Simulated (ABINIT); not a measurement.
Two runs on K2NaYF6 (Fm-3m).

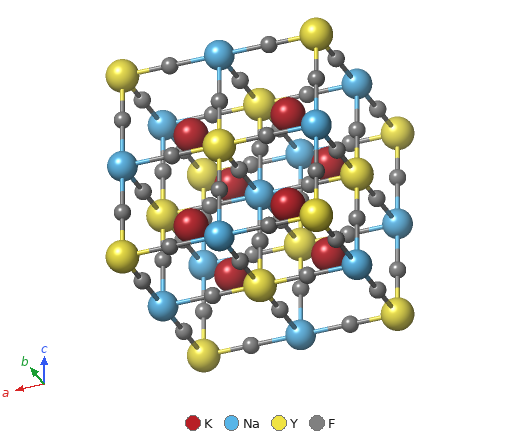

The structure (potassium red, sodium blue, yttrium yellow, fluorine grey). Some periodic images of atoms are drawn too.

```
K Na Y F
1.0
     0.00000    4.45829    4.45829
     4.45829    0.00000    4.45829
     4.45829    4.45829    0.00000
K Na Y F
2 1 1 6
Direct
  0.75000 0.75000 0.75000
  0.25000 0.25000 0.25000
  0.50000 0.50000 0.50000
  0.00000 0.00000 0.00000
  0.75560 0.24440 0.24440
  0.24440 0.24440 0.75560
  0.24440 0.75560 0.75560
  0.24440 0.75560 0.24440
  0.75560 0.24440 0.75560
  0.75560 0.75560 0.24440
```

The cell and positions are those that the Materials Project relaxed with its own functionals (PBE, PBE+U or r2SCAN), kept fixed.

The first (ABINIT, G0W0 on PBEsol, norm-conserving files, 2×2×2 mesh, 255 bands, screening to 130.6 eV, Godby-Needs plasmon pole) moved the gap on the mesh from 6.16 eV to 9.54 eV.

What gap does the second give (ABINIT, evGW on PBEsol, norm-conserving files, 2×2×2 mesh, 255 bands, screening to 130.6 eV, Godby-Needs plasmon pole, carried to self-consistency)?

10.89 eV, that is +1.35 eV from the first. Updating W too weakens the screening and widens the gap further.

The 2×2×2 mesh is coarse for this cell, which bears on the long-range parts of exchange and screening.

In the updated screening the q = 0 part is built from Kohn-Sham bands under a rigid shift, the other q from the quasiparticle levels.

Wall times in the study that this comes from, which may hold more runs than are used here (ABINIT, PBEsol, K2NaYF6, 10 atoms, cutoff 38 Ha), on shared hosts:

| run | k-mesh | bands | screening cutoff | frequencies | hardware | runs | wall time |
| --- | --- | --- | --- | --- | --- | --- | --- |
| SCF | 4×4×4 | – | – | – | 4 MPI ranks of Arm Neoverse V2 | 1 | 96 s |
| states at fixed density | 2×2×2 | 279 | – | – | 3 MPI ranks of Arm Neoverse V2 | 1 | 3.4 min |
| screening | 2×2×2 | 255 | 4.8 Ha | plasmon pole | 4 MPI ranks of Arm Neoverse V2 | 1 | 2.2 min |
| G0W0 self-energy | 2×2×2 | 255 | 4.8 Ha | plasmon pole | 4 MPI ranks of Arm Neoverse V2 | 1 | 25 s |
| screening, one cycle | 2×2×2 | 255 | 4.8 Ha | plasmon pole | 4 MPI ranks of Arm Neoverse V2 | 6 | 32 to 94 s each |
| evGW self-energy, one cycle | 2×2×2 | 255 | 4.8 Ha | plasmon pole | 4 MPI ranks of Arm Neoverse V2 | 3 | 5.6 min each |

Each time is that of one step. Some steps read the files of earlier runs, which need not all be listed here.

[Paths, hosts, dates, memory and timing lines, banners, echoed tables and standing remarks are left out of the program output.]

[Logs are printed without paths, hosts, clocks, repeated set-up lines and the standing remarks that a program may print on its own settings, such as how far it seeks lower states.]

[Runs of the session that timed out or met a known fault of the program may be left out.]

[Hosts, paths, dates, database ids (printed as entryN), source tags and the programs' standing remarks are cut or masked in the printed files.]

[G0W0 gaps are taken among the corrected bands and points alone; a level outside them can change the order at an edge.]

[Where the unnamed code stands beside ABINIT at settings called matched, ABINIT's density can come from a denser mesh and the files from another edition; pairs whose starting gaps differed by over 0.03 eV were left out, so agreement reads better than it is.]
